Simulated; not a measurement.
# Atomic calculation for Sr⁷⁺

- system: Sr⁷⁺ (Z = 38, 31 electrons) in the configuration [Ar] 3d10 4s2 4p1 (high spin).
- method: scalar-relativistic Kohn-Sham, exchange-only PBE, spin-polarised, spherical densities, finite nucleus (the in-house radial solver)

### Input
```
Z 38
configuration [Ar] 3d10 4s2 4p1
relativity scalar-relativistic
functional pbe,
spin polarised
nucleus finite rms 4.224 fm
c 137.035999084
```

Energies in input and log are in hartree, lengths in bohr (the nuclear radius in fm).

Hardware: 1 thread of Intel Xeon, 108 GiB of memory available, shared host.

The run was one of a batch that the task file lists, launched with:
```bash
python <driver script> task.json out
```

### Output
```
1s      1   1.0000        -589.76811549
2s      1   1.0000         -83.25901387
2p      1   3.0000         -74.43877478
3s      1   1.0000         -16.11704857
3p      1   3.0000         -13.26536720
3d      1   5.0000          -8.55418993
4s      1   1.0000          -4.88994147
4p      1   1.0000          -4.10367869
1s      2   1.0000        -589.76240106
2s      2   1.0000         -83.25582283
2p      2   3.0000         -74.43335154
3s      2   1.0000         -16.10881686
3p      2   3.0000         -13.25593260
3d      2   5.0000          -8.54323219
4s      2   1.0000          -4.81327699
4p      2   0.0000          -4.02677728
Etot -3163.902598727135
Ekin 3246.453770774519
Encl -7500.640400779477
Eh 1190.3941187904693
Exc -100.1100875126454
err 3.0729974283693164e-09
it 17
```

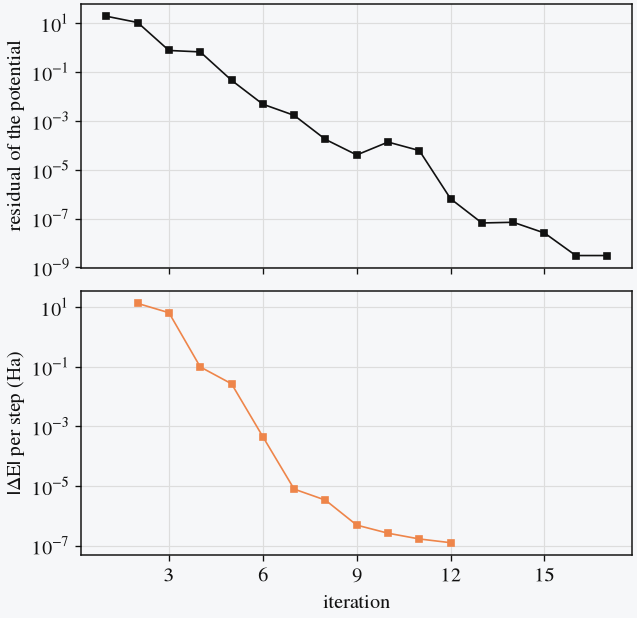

*Convergence: residual of the potential and change of the energy from step to step (the smallest changes aren't drawn) against the iteration.*

The residual comes down, with one marked jump up, by a factor of about 3, at step 10. It goes from 19 to 3.1×10⁻⁹ in 17 steps.

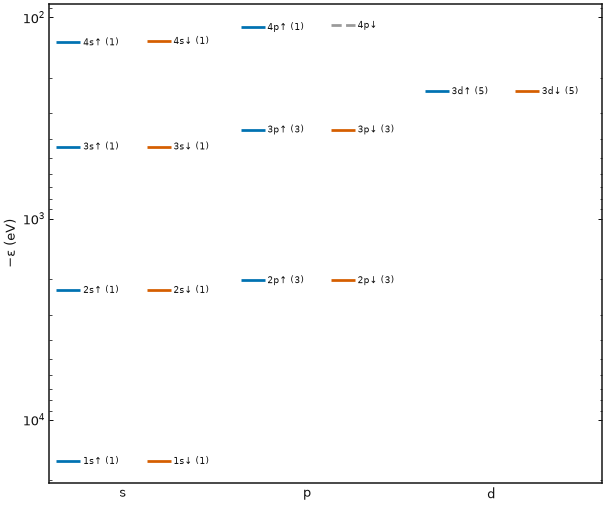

*The occupied levels and a few empty ones, on a logarithmic scale of binding energy, are drawn (occupations in brackets, up spins at the left of each column and down spins at the right, empty levels dashed).*

The highest occupied level is 4p up at −111.7 eV. The highest 5 occupied levels, from the top down, are 4p up (−111.7 eV), 4s down (−131.0 eV), 4s up (−133.1 eV), 3d down (−232.5 eV), 3d up (−232.8 eV). The lowest empty level drawn is 4p down at −109.6 eV. The largest exchange splitting (down less up) among the shells drawn in both spins is that of 4p, 2.09 eV. The semi-empirical ionisation energy (NIST) is 121.2 eV; minus the highest level, 111.7 eV, lies 7.9 % below it.

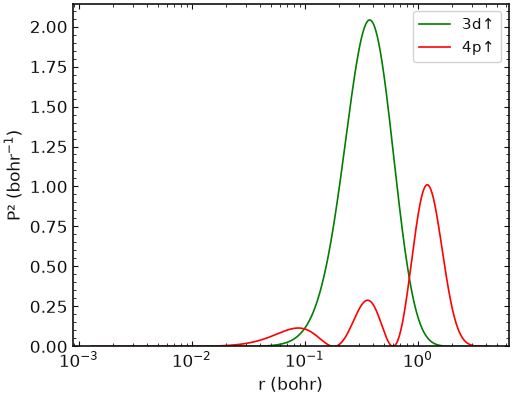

*The radial probability densities P² of 3d up and 4p up.*

3d up: outer maximum at 0.375 bohr, ⟨r⟩ = 0.493 bohr, 0 nodes, eigenvalue −232.8 eV; 4p up: outer maximum at 1.21 bohr, ⟨r⟩ = 1.33 bohr, 2 nodes, eigenvalue −111.7 eV.

### Summary

- outcome: converged
- total energy: −3163.9026 hartree
- kinetic energy: 3246.4538 hartree
- electron–nucleus energy: −7500.6404 hartree
- Hartree energy: 1190.3941 hartree
- exchange–correlation energy: −100.110088 hartree
- radius at density 0.001 e/bohr³: 2.55 bohr
- SCF iterations: 17

The run behind this took 0.18 s (wall time) on one thread of Intel Xeon Platinum 8488C. The machine was shared, so the time is rough.
